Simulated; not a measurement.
**C₂H₅ClGa radical: one molecule under many settings**

Aim: run C₂H₅ClGa radical under a spread of inputs, and see what each costs and gives.

Method: the settings change from run to run; program: unnamed code, Gaussian basis.

## (1) The geometry

An earlier PBE0-D4 in a triple-zeta def2 set relaxation fixed the geometry.

9 atoms, charge 0, spin multiplicity 2.

Atoms are counted from 1 here; the program's logs count them from 0.

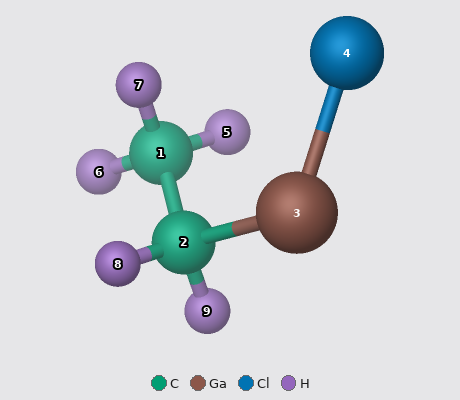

The geometry (carbon teal, gallium brown, chlorine blue, hydrogen purple); atoms are numbered from 1 in the order of the file.

## (2) r2SCANh/def2-TZVP

Options: charge +1, multiplicity 1, D3(BJ) with three-body dispersion.

in.yaml reads:

```yaml
crystal:
  periodic: [false, false, false]
  atoms:
    - {symbol: C, position_ang: [-0.585562, 0.732815, 0.049093]}
    - {symbol: C, position_ang: [0.348717, -0.242324, 0.741382]}
    - {symbol: Ga, position_ang: [1.087941, -1.655439, -0.511175]}
    - {symbol: Cl, position_ang: [0.640513, -1.319635, -2.628494]}
    - {symbol: H, position_ang: [-1.459608, 0.231622, -0.371521]}
    - {symbol: H, position_ang: [-0.947537, 1.487861, 0.755347]}
    - {symbol: H, position_ang: [-0.091825, 1.256417, -0.771434]}
    - {symbol: H, position_ang: [1.230957, 0.249044, 1.163203]}
    - {symbol: H, position_ang: [-0.135095, -0.786761, 1.556599]}
basis:
  gaussian: {orbitals: def2-TZVP}
total_charge: 1
hamiltonian: {xc: {name: r2SCANh}, dispersion: d3bjatm}
output: {forces: true}
```

Launch:

```bash
$ dft run in.yaml --threads 4 --pin off --events-out ev --progress --plain --max-ram 10444MiB
```

Log:

```text
Functional definition: r2SCANh
  name "r2SCANh"
  cite "Bursch, Neugebauer, Ehlert & Grimme, J. Chem. Phys. 156, 134105 (2022) doi:10.1063/5.0086040"
  cite "Furness, Kaplan, Ning, Perdew & Sun, J. Phys. Chem. Lett. 11, 8208 (2020) doi:10.1021/acs.jpclett.0c02405"
  cite "Furness, Kaplan, Ning, Perdew & Sun, J. Phys. Chem. Lett. 11, 9248 (2020) doi:10.1021/acs.jpclett.0c03077"
  parent r2scan
  parameter a = 0.1
  parameter k0 = 0.174
  parameter k1 = 0.065
  parameter a1 = 4.9479
  exchange = (1 - a)*r2scan_x(k0 = k0, k1 = k1, a1 = a1) + a*exact_x
  correlation = r2scan_c
1227 factors; their error is unknown
mean field evaluation 1: about -67027.2589 eV, gradient 9.0e1 eV
mean field evaluation 2: about -66897.6232 eV, gradient 1.9e2 eV
mean field evaluation 4: about -67046.9315 eV, gradient 1.5e1 eV
mean field evaluation 8: about -67047.4029 eV, gradient 2.8e-1 eV
mean field evaluation 16: about -67047.4636 eV, gradient 4.9e-3 eV
mean field -67047.46363609 eV, -2463.9488422232 hartree, gradient 3.3e-5 eV, S^2 0.000000; 0 other end points of the search recorded, 0 dependent functions left out
the calculation of the forces begins
reference -67047.46364687 eV, -2463.9488426193 hartree; 32, 32 occupied and 145, 145 virtual orbitals, 1227 factors
Total energy: -67047.52187320 eV, -2463.9509823974 hartree
Atom 0 at    -0.585562     0.732815     0.049093 Å, force     0.206716    -0.796323    -1.311985 eV/Å
Atom 1 at     0.348717    -0.242324     0.741382 Å, force    -0.104662     0.496430     1.677048 eV/Å
Atom 2 at     1.087941    -1.655439    -0.511175 Å, force    -1.169775     1.473032    -2.052961 eV/Å
Atom 3 at     0.640513    -1.319635    -2.628494 Å, force     0.657520    -0.798242     1.388251 eV/Å
Atom 4 at    -1.459608     0.231622    -0.371521 Å, force    -0.013787     0.092357     0.124492 eV/Å
Atom 5 at    -0.947537     1.487861     0.755347 Å, force     0.247090    -0.196283     0.339325 eV/Å
Atom 6 at    -0.091825     1.256417    -0.771434 Å, force    -0.035019     0.081475     0.136441 eV/Å
Atom 7 at     1.230957     0.249044     1.163203 Å, force     0.120123    -0.218307    -0.168363 eV/Å
Atom 8 at    -0.135095    -0.786761     1.556599 Å, force     0.091793    -0.134139    -0.132248 eV/Å
Dipole moment:     0.136613    -0.055210     0.875010 e Å
```

Run time: 6 s. Hardware: 4 threads of Arm Neoverse V1, shared host; peak memory 0.48 GiB.

Largest force 2.784 eV/Å.

## (3) r2SCAN50/aug-pcseg-2

Set apart from the defaults: the search for lower states set to off.

Changes to in.yaml since step 2:

```diff
@@ -13,5 +13,6 @@
 basis:
-  gaussian: {orbitals: def2-TZVP}
-total_charge: 1
-hamiltonian: {xc: {name: r2SCANh}, dispersion: d3bjatm}
+  gaussian: {orbitals: aug-pcseg-2}
+magnetization: {spin_polarized: true, initial_magnetization: 1}
+hamiltonian: {xc: {name: r2SCAN50}}
+scf: {lower_state_search: off}
 output: {forces: true}
```

The command is unchanged.

Log:

```text
Functional definition: r2SCAN50
  name "r2SCAN50"
  cite "Bursch, Neugebauer, Ehlert & Grimme, J. Chem. Phys. 156, 134105 (2022) doi:10.1063/5.0086040"
  cite "Furness, Kaplan, Ning, Perdew & Sun, J. Phys. Chem. Lett. 11, 8208 (2020) doi:10.1021/acs.jpclett.0c02405"
  cite "Furness, Kaplan, Ning, Perdew & Sun, J. Phys. Chem. Lett. 11, 9248 (2020) doi:10.1021/acs.jpclett.0c03077"
  parent r2scan
  parameter a = 0.5
  parameter k0 = 0.174
  parameter k1 = 0.065
  parameter a1 = 4.9479
  exchange = (1 - a)*r2scan_x(k0 = k0, k1 = k1, a1 = a1) + a*exact_x
  correlation = r2scan_c
these checks for a lower state are left out or cut short: stability, starts, cluster_reference, orbital_swaps, neighbouring_geometries, increment
1650 factors; their error is unknown
mean field evaluation 1: about -67046.7557 eV, gradient 3.8e1 eV
mean field evaluation 2: about -67046.2456 eV, gradient 3.9e1 eV
mean field evaluation 4: about -67054.1814 eV, gradient 1.6e0 eV
mean field evaluation 8: about -67054.1966 eV, gradient 6.8e-2 eV
mean field evaluation 16: about -67054.7376 eV, gradient 3.6e-4 eV
mean field -67054.73755064 eV, -2464.2161536525 hartree, gradient 6.0e-6 eV, S^2 0.760864; 0 other end points of the search recorded, 0 dependent functions left out
the calculation of the forces begins
reference -67054.73756746 eV, -2464.2161542707 hartree; 33, 32 occupied and 283, 284 virtual orbitals, 1650 factors
Total energy: -67054.73756746 eV, -2464.2161542707 hartree
Atom 0 at    -0.585562     0.732815     0.049093 Å, force    -0.100515     0.118615    -0.045540 eV/Å
Atom 1 at     0.348717    -0.242324     0.741382 Å, force     0.111943    -0.113563     0.098059 eV/Å
Atom 2 at     1.087941    -1.655439    -0.511175 Å, force    -0.165749     0.242329    -0.102189 eV/Å
Atom 3 at     0.640513    -1.319635    -2.628494 Å, force     0.052974    -0.040143     0.248955 eV/Å
Atom 4 at    -1.459608     0.231622    -0.371521 Å, force     0.288429     0.146800     0.136318 eV/Å
Atom 5 at    -0.947537     1.487861     0.755347 Å, force     0.121251    -0.250563    -0.231230 eV/Å
Atom 6 at    -0.091825     1.256417    -0.771434 Å, force    -0.147463    -0.180195     0.264849 eV/Å
Atom 7 at     1.230957     0.249044     1.163203 Å, force    -0.301716    -0.130682    -0.120654 eV/Å
Atom 8 at    -0.135095    -0.786761     1.556599 Å, force     0.140846     0.207404    -0.248568 eV/Å
Dipole moment:     0.018563     0.073505     0.599024 e Å
Checks for a lower state left out: stability, starts, cluster_reference, orbital_swaps, neighbouring_geometries, increment
```

Run time: 20 s. Hardware: 4 threads of Arm Neoverse V1, shared host; peak memory 1.4 GiB.

Largest force 0.362 eV/Å, dipole 2.90 D, ⟨S²⟩ 0.761.

## (4) SPW92/pcseg-2

This run has multiplicity 4, high accuracy.

Changes to in.yaml since step 3:

```diff
@@ -13,6 +13,6 @@
 basis:
-  gaussian: {orbitals: aug-pcseg-2}
-magnetization: {spin_polarized: true, initial_magnetization: 1}
-hamiltonian: {xc: {name: r2SCAN50}}
-scf: {lower_state_search: off}
+  gaussian: {orbitals: pcseg-2}
+magnetization: {spin_polarized: true, initial_magnetization: 3}
+hamiltonian: {xc: {name: SPW92}}
+accuracy: high
 output: {forces: true}
```

Launched as before.

Log:

```text
Functional definition: SPW92
  name "SPW92"
  cite "Dirac, Proc. Camb. Phil. Soc. 26, 376 (1930) doi:10.1017/S0305004100016108"
  cite "Slater, Phys. Rev. 81, 385 (1951) doi:10.1103/PhysRev.81.385"
  cite "Perdew & Wang, Phys. Rev. B 45, 13244 (1992) doi:10.1103/PhysRevB.45.13244"
  exchange = slater_x
  correlation = pw_c
3650 factors; integrals over basis functions are off by at most 1.9e-8 eV
mean field evaluation 1: about -66889.9607 eV, gradient 6.4e1 eV
mean field evaluation 2: about -66731.6733 eV, gradient 1.4e2 eV
mean field evaluation 4: about -66905.6823 eV, gradient 3.0e1 eV
mean field evaluation 8: about -66911.6021 eV, gradient 4.7e-1 eV
mean field evaluation 16: about -66911.5953 eV, gradient 4.7e-3 eV
mean field evaluation 32: about -66911.5953 eV, gradient 9.0e-8 eV
mean field evaluation 64: about -66911.5195 eV, gradient 2.8e0 eV
mean field -66911.59525837 eV, -2458.9557714368 hartree, gradient 2.0e-8 eV, S^2 3.752310; 8 other end points of the search recorded, 0 dependent functions left out
the calculation of the forces begins
reference -66911.59526252 eV, -2458.9557715892 hartree; 34, 31 occupied and 173, 176 virtual orbitals, 3650 factors
Total energy: -66911.59526252 eV, -2458.9557715892 hartree
Atom 0 at    -0.585562     0.732815     0.049093 Å, force     0.975760    -1.273134     0.093530 eV/Å
Atom 1 at     0.348717    -0.242324     0.741382 Å, force    -1.835602     2.990754     0.558703 eV/Å
Atom 2 at     1.087941    -1.655439    -0.511175 Å, force     0.925689    -1.654108    -0.199252 eV/Å
Atom 3 at     0.640513    -1.319635    -2.628494 Å, force    -0.198217     0.339168    -0.168612 eV/Å
Atom 4 at    -1.459608     0.231622    -0.371521 Å, force    -0.347809    -0.206361     0.025563 eV/Å
Atom 5 at    -0.947537     1.487861     0.755347 Å, force    -0.133698     0.328553     0.416989 eV/Å
Atom 6 at    -0.091825     1.256417    -0.771434 Å, force     0.243372     0.271854    -0.130298 eV/Å
Atom 7 at     1.230957     0.249044     1.163203 Å, force     0.652036     0.015032    -0.424492 eV/Å
Atom 8 at    -0.135095    -0.786761     1.556599 Å, force    -0.281529    -0.811758    -0.172131 eV/Å
Dipole moment:    -0.322469     0.602978     0.540565 e Å
```

Run time: 17 s. Hardware: 4 threads of Arm Neoverse V1, shared host; peak memory 1.2 GiB.

Largest force 3.553 eV/Å, dipole 4.19 D, ⟨S²⟩ 3.752.

## (5) revPBE0/ANO-RCC-VTZP

Set apart from the defaults: relativity set to none.

Changes to in.yaml since step 4:

```diff
@@ -13,6 +13,4 @@
 basis:
-  gaussian: {orbitals: pcseg-2}
-magnetization: {spin_polarized: true, initial_magnetization: 3}
-hamiltonian: {xc: {name: SPW92}}
-accuracy: high
-output: {forces: true}
+  gaussian: {orbitals: ANO-RCC-VTZP}
+magnetization: {spin_polarized: true, initial_magnetization: 1}
+hamiltonian: {xc: {name: revPBE0}, pseudopotentials: {relativity: none}}
```

The command is unchanged.

Log:

```text
Functional definition: revPBE0
  name "revPBE0"
  cite "Zhang & Yang, Phys. Rev. Lett. 80, 890 (1998) doi:10.1103/PhysRevLett.80.890"
  cite "Adamo & Barone, J. Chem. Phys. 110, 6158 (1999) doi:10.1063/1.478522"
  cite "Perdew, Burke & Ernzerhof, Phys. Rev. Lett. 77, 3865 (1996) doi:10.1103/PhysRevLett.77.3865"
  parameter a = 0.25
  parameter kappa = 1.245
  parameter beta = 0.06672455060314922
  exchange = (1 - a)*pbe_x(kappa = kappa, mu = beta*pi^2/3) + a*exact_x
  correlation = pbe_c(beta = beta)
1633 factors; their error is unknown
mean field evaluation 1: about -66733.5254 eV, gradient 4.4e1 eV
mean field evaluation 2: about -66719.9540 eV, gradient 6.7e1 eV
mean field evaluation 4: about -66742.7932 eV, gradient 3.9e0 eV
mean field evaluation 8: about -66742.8399 eV, gradient 1.5e-1 eV
mean field evaluation 16: about -66743.1355 eV, gradient 7.4e-4 eV
mean field -66743.13551738 eV, -2452.7649901415 hartree, gradient 7.3e-5 eV, S^2 0.754883; 0 other end points of the search recorded, 0 dependent functions left out
reference -66743.13558137 eV, -2452.7649924934 hartree; 33, 32 occupied and 174, 175 virtual orbitals, 1633 factors
WARN: the results are in doubt because the basis set is contracted for relativity, which is off
Total energy: -66743.13558137 eV, -2452.7649924934 hartree
In doubt: the basis set is contracted for relativity, which is off
```

Run time: 11 s. Hardware: 4 threads of Arm Neoverse V1, shared host; peak memory 0.92 GiB.

⟨S²⟩ 0.755. The log holds a warning on this run.

## (6) LC-wPBE/def2-mTZVP

Set apart from the defaults: atoms shaken by 0.15 Å, density fitting with cc-pVTZ-jkfit, finite nuclei, relativity set to scalar, the search for lower states set to off.

in.yaml reads:

```yaml
crystal:
  periodic: [false, false, false]
  atoms:
    - {symbol: C, position_ang: [-0.248508, 0.874940, -0.028168]}
    - {symbol: C, position_ang: [0.051624, -0.247304, 0.754303]}
    - {symbol: Ga, position_ang: [1.080794, -1.847047, -0.503414]}
    - {symbol: Cl, position_ang: [0.666750, -1.086813, -2.512873]}
    - {symbol: H, position_ang: [-1.132282, 0.541590, -0.689141]}
    - {symbol: H, position_ang: [-0.748734, 1.485510, 0.581898]}
    - {symbol: H, position_ang: [-0.020604, 1.173471, -0.566708]}
    - {symbol: H, position_ang: [1.151423, 0.411376, 0.973815]}
    - {symbol: H, position_ang: [-0.165866, -0.883358, 1.740604]}
basis:
  gaussian: {orbitals: def2-mTZVP, fitting: {mean_field: cc-pVTZ-jkfit}, nuclear_model: gaussian}
magnetization: {spin_polarized: true, initial_magnetization: 1}
hamiltonian: {xc: {name: LC-wPBE}, pseudopotentials: {relativity: scalar}}
scf: {lower_state_search: off}
output: {forces: true}
```

Launched as before.

Log:

```text
Functional definition: LC-wPBE
  name "LC-wPBE"
  cite "Vydrov & Scuseria, J. Chem. Phys. 125, 234109 (2006) doi:10.1063/1.2409292"
  cite "Heyd & Scuseria, J. Chem. Phys. 120, 7274 (2004) doi:10.1063/1.1668634"
  cite "Ernzerhof & Perdew, J. Chem. Phys. 109, 3313 (1998) doi:10.1063/1.476928"
  cite "Perdew, Burke & Ernzerhof, Phys. Rev. Lett. 77, 3865 (1996) doi:10.1103/PhysRevLett.77.3865"
  parent pbe
  parameter omega = 0.4/bohr
  exchange = pbe_x_sr(omega) + exact_x_lr(omega)
  correlation = pbe_c
these checks for a lower state are left out or cut short: stability, starts, cluster_reference, orbital_swaps, neighbouring_geometries, increment
636 factors; integrals over basis functions are off by at most 1.4e-1 eV
636 factors; integrals over basis functions are off by at most 2.0e-6 eV
mean field evaluation 1: about -67470.9998 eV, gradient 4.2e1 eV
mean field evaluation 2: about -67473.2799 eV, gradient 3.8e1 eV
mean field evaluation 4: about -67478.5559 eV, gradient 2.4e0 eV
mean field evaluation 8: about -67478.6054 eV, gradient 1.7e-1 eV
mean field evaluation 16: about -67478.6067 eV, gradient 6.3e-4 eV
mean field -67478.60668265 eV, -2479.7930569449 hartree, gradient 7.8e-6 eV, S^2 0.780591; 0 other end points of the search recorded, 0 dependent functions left out
the calculation of the forces begins
reference -67478.60668265 eV, -2479.7930569452 hartree; 33, 32 occupied and 78, 79 virtual orbitals, 636 factors
Total energy: -67478.60668265 eV, -2479.7930569452 hartree
Relativity: scalar
Atom 0 at    -0.248508     0.874940    -0.028168 Å, force   -30.117880   -29.065237    44.259884 eV/Å
Atom 1 at     0.051624    -0.247304     0.754303 Å, force     8.941234    -2.482206     3.088099 eV/Å
Atom 2 at     1.080794    -1.847047    -0.503414 Å, force    -0.719108     0.944717     0.616550 eV/Å
Atom 3 at     0.666750    -1.086813    -2.512873 Å, force     0.114556    -0.083786    -0.262354 eV/Å
Atom 4 at    -1.132282     0.541590    -0.689141 Å, force    -0.180100     0.349352     0.912418 eV/Å
Atom 5 at    -0.748734     1.485510     0.581898 Å, force    -1.590404     3.265967     2.345389 eV/Å
Atom 6 at    -0.020604     1.173471    -0.566708 Å, force    25.897169    27.886088   -49.451696 eV/Å
Atom 7 at     1.151423     0.411376     0.973815 Å, force    -1.678587    -3.272212     0.958189 eV/Å
Atom 8 at    -0.165866    -0.883358     1.740604 Å, force    -0.666880     2.457318    -2.466480 eV/Å
Dipole moment:    -0.021229     0.020511     0.658225 e Å
Checks for a lower state left out: stability, starts, cluster_reference, orbital_swaps, neighbouring_geometries, increment
```

It took 1.9 s on 4 threads of Arm Neoverse V1, shared host.

Largest force 62.400 eV/Å, dipole 3.16 D, ⟨S²⟩ 0.781.

## (7) PBE0/ANO-RCC-VTZP

in.yaml reads:

```yaml
crystal:
  periodic: [false, false, false]
  atoms:
    - {symbol: C, position_ang: [-0.585562, 0.732815, 0.049093]}
    - {symbol: C, position_ang: [0.348717, -0.242324, 0.741382]}
    - {symbol: Ga, position_ang: [1.087941, -1.655439, -0.511175]}
    - {symbol: Cl, position_ang: [0.640513, -1.319635, -2.628494]}
    - {symbol: H, position_ang: [-1.459608, 0.231622, -0.371521]}
    - {symbol: H, position_ang: [-0.947537, 1.487861, 0.755347]}
    - {symbol: H, position_ang: [-0.091825, 1.256417, -0.771434]}
    - {symbol: H, position_ang: [1.230957, 0.249044, 1.163203]}
    - {symbol: H, position_ang: [-0.135095, -0.786761, 1.556599]}
basis:
  gaussian: {orbitals: ANO-RCC-VTZP}
magnetization: {spin_polarized: true, initial_magnetization: 1}
hamiltonian: {xc: {name: PBE0}}
output: {forces: true}
```

The command is unchanged.

Log:

```text
Functional definition: PBE0
  name "PBE0"
  cite "Adamo & Barone, J. Chem. Phys. 110, 6158 (1999) doi:10.1063/1.478522"
  cite "Perdew, Burke & Ernzerhof, Phys. Rev. Lett. 77, 3865 (1996) doi:10.1103/PhysRevLett.77.3865"
  parent pbe
  parameter a = 0.25
  parameter kappa = 0.804
  parameter beta = 0.06672455060314922
  exchange = (1 - a)*pbe_x(kappa = kappa, mu = beta*pi^2/3) + a*exact_x
  correlation = pbe_c(beta = beta)
1633 factors; their error is unknown
mean field evaluation 1: about -67592.2784 eV, gradient 4.5e1 eV
mean field evaluation 2: about -67577.7166 eV, gradient 6.9e1 eV
mean field evaluation 4: about -67601.8799 eV, gradient 4.2e0 eV
mean field evaluation 8: about -67601.9359 eV, gradient 1.6e-1 eV
mean field evaluation 16: about -67602.2361 eV, gradient 7.9e-4 eV
mean field -67602.23608717 eV, -2484.3363537620 hartree, gradient 8.0e-5 eV, S^2 0.755269; 0 other end points of the search recorded, 0 dependent functions left out
the calculation of the forces begins
reference -67602.23613541 eV, -2484.3363555347 hartree; 33, 32 occupied and 174, 175 virtual orbitals, 1633 factors
Total energy: -67602.23613541 eV, -2484.3363555347 hartree
Relativity: scalar
Atom 0 at    -0.585562     0.732815     0.049093 Å, force    -0.019197     0.003469    -0.048860 eV/Å
Atom 1 at     0.348717    -0.242324     0.741382 Å, force    -0.008116     0.045261     0.081819 eV/Å
Atom 2 at     1.087941    -1.655439    -0.511175 Å, force    -0.011179     0.022817     0.047005 eV/Å
Atom 3 at     0.640513    -1.319635    -2.628494 Å, force     0.001112    -0.006089    -0.042346 eV/Å
Atom 4 at    -1.459608     0.231622    -0.371521 Å, force     0.026153     0.012937     0.019894 eV/Å
Atom 5 at    -0.947537     1.487861     0.755347 Å, force     0.015797    -0.024658    -0.009440 eV/Å
Atom 6 at    -0.091825     1.256417    -0.771434 Å, force    -0.010839    -0.014598     0.030700 eV/Å
Atom 7 at     1.230957     0.249044     1.163203 Å, force    -0.013336    -0.031953    -0.034753 eV/Å
Atom 8 at    -0.135095    -0.786761     1.556599 Å, force     0.019605    -0.007185    -0.044019 eV/Å
Dipole moment:    -0.007085     0.113973     0.609177 e Å
```

Wall time 13 s (4 threads of Arm Neoverse V1, shared host); peak memory 0.96 GiB.

Largest force 0.094 eV/Å, dipole 2.98 D, ⟨S²⟩ 0.755.

## (8) r2SCANh/def2-SVP

Changes to in.yaml since step 7:

```diff
@@ -13,5 +13,5 @@
 basis:
-  gaussian: {orbitals: ANO-RCC-VTZP}
+  gaussian: {orbitals: def2-SVP}
 magnetization: {spin_polarized: true, initial_magnetization: 1}
-hamiltonian: {xc: {name: PBE0}}
+hamiltonian: {xc: {name: r2SCANh}}
 output: {forces: true}
```

The command is unchanged.

Log:

```text
Functional definition: r2SCANh
  name "r2SCANh"
  cite "Bursch, Neugebauer, Ehlert & Grimme, J. Chem. Phys. 156, 134105 (2022) doi:10.1063/5.0086040"
  cite "Furness, Kaplan, Ning, Perdew & Sun, J. Phys. Chem. Lett. 11, 8208 (2020) doi:10.1021/acs.jpclett.0c02405"
  cite "Furness, Kaplan, Ning, Perdew & Sun, J. Phys. Chem. Lett. 11, 9248 (2020) doi:10.1021/acs.jpclett.0c03077"
  parent r2scan
  parameter a = 0.1
  parameter k0 = 0.174
  parameter k1 = 0.065
  parameter a1 = 4.9479
  exchange = (1 - a)*r2scan_x(k0 = k0, k1 = k1, a1 = a1) + a*exact_x
  correlation = r2scan_c
1029 factors; integrals over basis functions are off by at most 1.1e-3 eV
mean field evaluation 1: about -67033.9867 eV, gradient 4.0e1 eV
mean field evaluation 2: about -67020.0240 eV, gradient 6.2e1 eV
mean field evaluation 4: about -67042.0389 eV, gradient 3.4e0 eV
mean field evaluation 8: about -67042.1301 eV, gradient 1.5e-1 eV
mean field evaluation 16: about -67042.1303 eV, gradient 3.0e-4 eV
mean field -67042.13026039 eV, -2463.7528442813 hartree, gradient 3.9e-5 eV, S^2 0.756531; 0 other end points of the search recorded, 0 dependent functions left out
the calculation of the forces begins
reference -67042.13027211 eV, -2463.7528447122 hartree; 33, 32 occupied and 70, 71 virtual orbitals, 1029 factors
Total energy: -67042.13027211 eV, -2463.7528447122 hartree
Atom 0 at    -0.585562     0.732815     0.049093 Å, force     0.115825    -0.113865     0.085145 eV/Å
Atom 1 at     0.348717    -0.242324     0.741382 Å, force    -0.042928    -0.067970    -0.318208 eV/Å
Atom 2 at     1.087941    -1.655439    -0.511175 Å, force     0.022782    -0.013583     0.066461 eV/Å
Atom 3 at     0.640513    -1.319635    -2.628494 Å, force    -0.020007     0.029169    -0.015999 eV/Å
Atom 4 at    -1.459608     0.231622    -0.371521 Å, force    -0.203688    -0.102890    -0.096420 eV/Å
Atom 5 at    -0.947537     1.487861     0.755347 Å, force    -0.085363     0.167447     0.144222 eV/Å
Atom 6 at    -0.091825     1.256417    -0.771434 Å, force     0.103265     0.123906    -0.189330 eV/Å
Atom 7 at     1.230957     0.249044     1.163203 Å, force     0.212390     0.104584     0.113666 eV/Å
Atom 8 at    -0.135095    -0.786761     1.556599 Å, force    -0.102277    -0.126798     0.210463 eV/Å
Dipole moment:    -0.009062     0.106047     0.533777 e Å
```

Wall time 5.5 s (4 threads of Arm Neoverse V1, shared host); peak memory 0.37 GiB.

Largest force 0.328 eV/Å, dipole 2.61 D, ⟨S²⟩ 0.757.

(Continued in part 2 of 2.)
